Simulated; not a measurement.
**C2H9GaGeO: single points with varied inputs**

Aim: run C2H9GaGeO under a spread of inputs, and see what each costs and gives.

Program: an electronic-structure code, Gaussian basis. Level of theory: the settings change from run to run. These are calculated values, not measurements.

### Step 1. The relaxed structure

The geometry comes from an earlier relaxation with PBE0-D4 in a triple-zeta def2 set; it is a stationary point, not always the lowest conformer.

14 atoms, charge 0, spin multiplicity 1.

Atoms are counted from 1 here; the program's logs count them from 0.

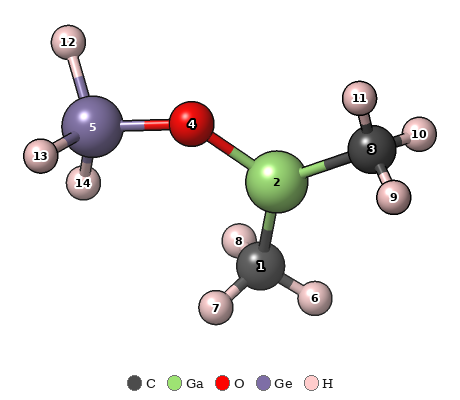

The structure; carbon dark grey, gallium green, oxygen red, germanium purple, hydrogen pink; atoms are numbered from 1 in the order of the file.

### Step 2. RPA/pcseg-2

Set apart from the defaults: correlated electrons set to all, high accuracy, the search for lower states set to full.

Input file in.yaml:

```yaml
crystal:
  periodic: [false, false, false]
  atoms:
    - {symbol: C, position_ang: [-1.489087, 1.177496, 0.304492]}
    - {symbol: Ga, position_ang: [0.173876, 0.183707, 0.630618]}
    - {symbol: C, position_ang: [1.339112, 0.134881, 2.202660]}
    - {symbol: O, position_ang: [0.757223, -0.865122, -0.707631]}
    - {symbol: Ge, position_ang: [0.125383, -1.204861, -2.316482]}
    - {symbol: H, position_ang: [-1.769425, 1.792642, 1.160600]}
    - {symbol: H, position_ang: [-1.377559, 1.825495, -0.568341]}
    - {symbol: H, position_ang: [-2.306788, 0.484874, 0.090540]}
    - {symbol: H, position_ang: [1.758620, 1.124563, 2.400048]}
    - {symbol: H, position_ang: [0.778980, -0.163723, 3.091989]}
    - {symbol: H, position_ang: [2.156709, -0.568631, 2.045118]}
    - {symbol: H, position_ang: [0.079473, -2.733125, -2.497263]}
    - {symbol: H, position_ang: [1.067484, -0.573198, -3.359537]}
    - {symbol: H, position_ang: [-1.294012, -0.614976, -2.476801]}
basis:
  gaussian: {orbitals: pcseg-2}
hamiltonian: {xc: {name: PBE0}}
correlation: {method: rpa, electrons: all}
accuracy: high
scf: {lower_state_search: full}
```

The run is started by

```sh
dft run in.yaml --threads 4 --pin off --events-out ev --progress --plain --max-ram 10444MiB
```

Log:

```text
Functional definition: PBE0
  name "PBE0"
  cite "Adamo & Barone, J. Chem. Phys. 110, 6158 (1999) doi:10.1063/1.478522"
  cite "Perdew, Burke & Ernzerhof, Phys. Rev. Lett. 77, 3865 (1996) doi:10.1103/PhysRevLett.77.3865"
  parent pbe
  parameter a = 0.25
  parameter kappa = 0.804
  parameter beta = 0.06672455060314922
  exchange = (1 - a)*pbe_x(kappa = kappa, mu = beta*pi^2/3) + a*exact_x
  correlation = pbe_c(beta = beta)
5425 factors; integrals over basis functions are off by at most 7.0e-8 eV
mean field evaluation 1: about -113133.4206 eV, gradient 9.3e1 eV
mean field evaluation 2: about -113133.5764 eV, gradient 9.3e1 eV
mean field evaluation 4: about -113146.9455 eV, gradient 4.2e1 eV
mean field evaluation 8: about -113150.3360 eV, gradient 1.4e0 eV
mean field evaluation 16: about -113150.3388 eV, gradient 3.4e-4 eV
mean field -113150.33876760 eV, -4158.1982536550 hartree, gradient 1.5e-8 eV, S^2 0.000000; 0 other end points of the search recorded, 0 dependent functions left out
reference -113050.76524330 eV, -4154.5389941304 hartree; 46, 46 occupied and 256, 256 virtual orbitals, 5425 factors
Total energy: -113094.83642509 eV, -4156.1585801887 hartree
```

It took 95 s on 4 threads of Arm Neoverse V1, shared host; peak memory 4.1 GiB.

### Step 3. PBEsol/pcseg-2

Options: D4 dispersion, relativity set to none, the search for lower states set to full.

Edit in.yaml of step 2 so:

```diff
@@ -19,5 +19,4 @@
   gaussian: {orbitals: pcseg-2}
-hamiltonian: {xc: {name: PBE0}}
-correlation: {method: rpa, electrons: all}
-accuracy: high
+hamiltonian: {xc: {name: PBEsol}, dispersion: d4, pseudopotentials: {relativity: none}}
 scf: {lower_state_search: full}
+output: {forces: true}
```

Same command.

Log, cut to the lines that bear on the results:

```text
Functional definition: PBEsol
  name "PBEsol"
  cite "Perdew et al., Phys. Rev. Lett. 100, 136406 (2008) doi:10.1103/PhysRevLett.100.136406"
  cite "Perdew, Burke & Ernzerhof, Phys. Rev. Lett. 77, 3865 (1996) doi:10.1103/PhysRevLett.77.3865"
  parent pbesol
[...]
1692 factors; their error is unknown
[...]
mean field -113051.11943151 eV, -4154.5520103072 hartree, gradient 2.4e-5 eV, S^2 0.000000; 2 other end points of the search recorded, 0 dependent functions left out
[...]
reference -113051.11950159 eV, -4154.5520128824 hartree; 46, 46 occupied and 256, 256 virtual orbitals, 1692 factors
Total energy: -113051.22730772 eV, -4154.5559746846 hartree
Atom 0 at    -1.489087     1.177496     0.304492 Å, force     0.275094    -0.162212     0.053632 eV/Å
Atom 1 at     0.173876     0.183707     0.630618 Å, force    -0.102173     0.122152     0.113802 eV/Å
[...]
Atom 4 at     0.125383    -1.204861    -2.316482 Å, force    -0.117684    -0.001431    -0.177164 eV/Å
Atom 5 at    -1.769425     1.792642     1.160600 Å, force    -0.053445     0.157851     0.246929 eV/Å
Atom 6 at    -1.377559     1.825495    -0.568341 Å, force     0.045908     0.167169    -0.242093 eV/Å
Atom 7 at    -2.306788     0.484874     0.090540 Å, force    -0.211084    -0.203677    -0.062411 eV/Å
Atom 8 at     1.758620     1.124563     2.400048 Å, force     0.097674     0.276694     0.031273 eV/Å
Atom 9 at     0.778980    -0.163723     3.091989 Å, force    -0.176008    -0.081515     0.222012 eV/Å
Atom 10 at     2.156709    -0.568631     2.045118 Å, force     0.227139    -0.201097    -0.055428 eV/Å
Atom 11 at     0.079473    -2.733125    -2.497263 Å, force     0.003799    -0.098356     0.003125 eV/Å
Atom 12 at     1.067484    -0.573198    -3.359537 Å, force     0.070358     0.041659    -0.057938 eV/Å
Atom 13 at    -1.294012    -0.614976    -2.476801 Å, force    -0.103687     0.041747    -0.012548 eV/Å
Dipole moment:    -0.169406     0.198711     0.170059 e Å
```

It took 6.5 s on 4 threads of Arm Neoverse V1, shared host.

Largest force 0.345 eV/Å, dipole 1.50 D.

### Step 4. wPBEh/cc-pVDZ

Options: charge -1, multiplicity 2.

Edit in.yaml of step 3 so:

```diff
@@ -18,5 +18,6 @@
 basis:
-  gaussian: {orbitals: pcseg-2}
-hamiltonian: {xc: {name: PBEsol}, dispersion: d4, pseudopotentials: {relativity: none}}
-scf: {lower_state_search: full}
+  gaussian: {orbitals: cc-pVDZ}
+total_charge: -1
+magnetization: {spin_polarized: true, initial_magnetization: 1}
+hamiltonian: {xc: {name: wPBEh}}
 output: {forces: true}
```

Same command.

Log, cut to the lines that bear on the results:

```text
Functional definition: wPBEh
  name "wPBEh"
  cite "Heyd, Scuseria & Ernzerhof, J. Chem. Phys. 118, 8207 (2003) doi:10.1063/1.1564060"
  cite "Krukau, Vydrov, Izmaylov & Scuseria, J. Chem. Phys. 125, 224106 (2006) doi:10.1063/1.2404663"
  cite "Heyd & Scuseria, J. Chem. Phys. 120, 7274 (2004) doi:10.1063/1.1668634"
  cite "Ernzerhof & Perdew, J. Chem. Phys. 109, 3313 (1998) doi:10.1063/1.476928"
  cite "Perdew, Burke & Ernzerhof, Phys. Rev. Lett. 77, 3865 (1996) doi:10.1103/PhysRevLett.77.3865"
  parent pbe
[...]
1424 factors; integrals over basis functions are off by at most 9.7e-4 eV
117 factors; integrals over basis functions are off by at most 5.1e-7 eV
[...]
mean field -113143.56651924 eV, -4157.9493781182 hartree, gradient 3.4e-5 eV, S^2 0.753798; 4 other end points of the search recorded, 0 dependent functions left out
[...]
Atom 4 at     0.125383    -1.204861    -2.316482 Å, force     0.276357     0.432692     1.267389 eV/Å
Atom 5 at    -1.769425     1.792642     1.160600 Å, force    -0.086483     0.218656     0.321386 eV/Å
Atom 6 at    -1.377559     1.825495    -0.568341 Å, force    -0.093532     0.320493    -0.245467 eV/Å
Atom 7 at    -2.306788     0.484874     0.090540 Å, force    -0.394119    -0.109315    -0.026500 eV/Å
Atom 8 at     1.758620     1.124563     2.400048 Å, force     0.274119     0.222048     0.137961 eV/Å
Atom 9 at     0.778980    -0.163723     3.091989 Å, force    -0.040247    -0.169260     0.335288 eV/Å
Atom 10 at     2.156709    -0.568631     2.045118 Å, force     0.298826    -0.258647    -0.034935 eV/Å
Atom 11 at     0.079473    -2.733125    -2.497263 Å, force    -0.050030    -0.280677    -0.244643 eV/Å
Atom 12 at     1.067484    -0.573198    -3.359537 Å, force     0.077720     0.020868    -0.380010 eV/Å
Atom 13 at    -1.294012    -0.614976    -2.476801 Å, force    -0.198271    -0.026404    -0.259771 eV/Å
Dipole moment:    -0.175147    -0.244863    -0.739672 e Å
```

Run time: 13 s. Hardware: 4 threads of Arm Neoverse V1, shared host; peak memory 0.76 GiB.

Largest force 2.546 eV/Å, ⟨S²⟩ 0.754.

### Step 5. wB97M-V/def2-mTZVPP

This run has a grid of angular degree 47, the search for lower states set to off.

Edit in.yaml of step 4 so:

```diff
@@ -18,6 +18,5 @@
 basis:
-  gaussian: {orbitals: cc-pVDZ}
-total_charge: -1
-magnetization: {spin_polarized: true, initial_magnetization: 1}
-hamiltonian: {xc: {name: wPBEh}}
+  gaussian: {orbitals: def2-mTZVPP, final_grid: {core_spheres: 20, valence_spheres: 16, degree: 47}}
+hamiltonian: {xc: {name: wB97M-V}}
+scf: {lower_state_search: off}
 output: {forces: true}
```

Same command.

Log, cut to the lines that bear on the results:

```text
Functional definition: wB97M-V
  name "wB97M-V"
  cite "Mardirossian & Head-Gordon, J. Chem. Phys. 144, 214110 (2016) doi:10.1063/1.4952647"
  cite "Becke, J. Chem. Phys. 107, 8554 (1997) doi:10.1063/1.475007"
  cite "Vydrov & Van Voorhis, J. Chem. Phys. 133, 244103 (2010) doi:10.1063/1.3521275"
  # Of w^i u^j: cxij and so on, Table III.
[...]
  gx(w, u) = 1 - cx + cx01*u + cx10*w
  gss(w, u) = css00 + css04*u^4 + css10*w + css20*w^2 + css43*w^4*u^3
  gos(w, u) = cos00 + cos10*w + (cos20 + cos21*u)*w^2 + (cos60 + cos61*u)*w^6
[...]
      + integral(e_c_pw_mod_opposite_spin*gos(b97_w_opposite, b97_u_opposite)) + vv10(b, c)
[...]
1676 factors; integrals over basis functions are off by at most 1.4e-3 eV
412 factors; integrals over basis functions are off by at most 5.5e-6 eV
[...]
Atom 6 at    -1.377559     1.825495    -0.568341 Å, force    -0.016446    -0.009702     0.022729 eV/Å
Atom 7 at    -2.306788     0.484874     0.090540 Å, force     0.009750     0.027658     0.004425 eV/Å
Atom 8 at     1.758620     1.124563     2.400048 Å, force     0.001712    -0.036582     0.006991 eV/Å
Atom 9 at     0.778980    -0.163723     3.091989 Å, force     0.033735     0.004683    -0.016328 eV/Å
Atom 10 at     2.156709    -0.568631     2.045118 Å, force    -0.016544     0.019523     0.014471 eV/Å
Atom 11 at     0.079473    -2.733125    -2.497263 Å, force     0.001589     0.149536     0.016391 eV/Å
Atom 12 at     1.067484    -0.573198    -3.359537 Å, force    -0.092341    -0.061880     0.100632 eV/Å
Atom 13 at    -1.294012    -0.614976    -2.476801 Å, force     0.128756    -0.049436     0.023718 eV/Å
Dipole moment:    -0.190573     0.187722     0.118502 e Å
Checks for a lower state left out: stability, starts, cluster_reference, orbital_swaps, neighbouring_geometries, increment
```

Wall time 8 s (4 threads of Arm Neoverse V1, shared host).

Largest force 0.405 eV/Å, dipole 1.41 D.

### Step 6. RPA/cc-pVDZ

This run has charge +1, multiplicity 2, the search for lower states set to light.

Edit in.yaml of step 5 so:

```diff
@@ -18,5 +18,7 @@
 basis:
-  gaussian: {orbitals: def2-mTZVPP, final_grid: {core_spheres: 20, valence_spheres: 16, degree: 47}}
-hamiltonian: {xc: {name: wB97M-V}}
-scf: {lower_state_search: off}
-output: {forces: true}
+  gaussian: {orbitals: cc-pVDZ}
+total_charge: 1
+magnetization: {spin_polarized: true, initial_magnetization: 1}
+hamiltonian: {xc: {name: HF}}
+correlation: {method: rpa}
+scf: {lower_state_search: light}
```

Same command.

Log, cut to the lines that bear on the results:

```text
Functional definition: HF
  name "HF"
  cite "Fock, Z. Phys. 61, 126 (1930) doi:10.1007/BF01340294"
  parent pbe
[...]
1424 factors; integrals over basis functions are off by at most 9.7e-4 eV
[...]
mean field -113039.31465271 eV, -4154.1181926875 hartree, gradient 2.2e-6 eV, S^2 0.772077; 9 other end points of the search recorded, 0 dependent functions left out
21 core orbitals not correlated: weight in the atoms' cores, before any rotation towards them, 1.000 or more for the frozen orbitals, at most 0.000 for the correlated occupied ones
reference -113039.31465271 eV, -4154.1181926875 hartree; 25, 24 occupied and 95, 96 virtual orbitals, 1424 factors
Total energy: -113060.36483296 eV, -4154.8917725436 hartree
```

Wall time 20 s (4 threads of Arm Neoverse V1, shared host).

⟨S²⟩ 0.772.

[end of part 1 of 2]
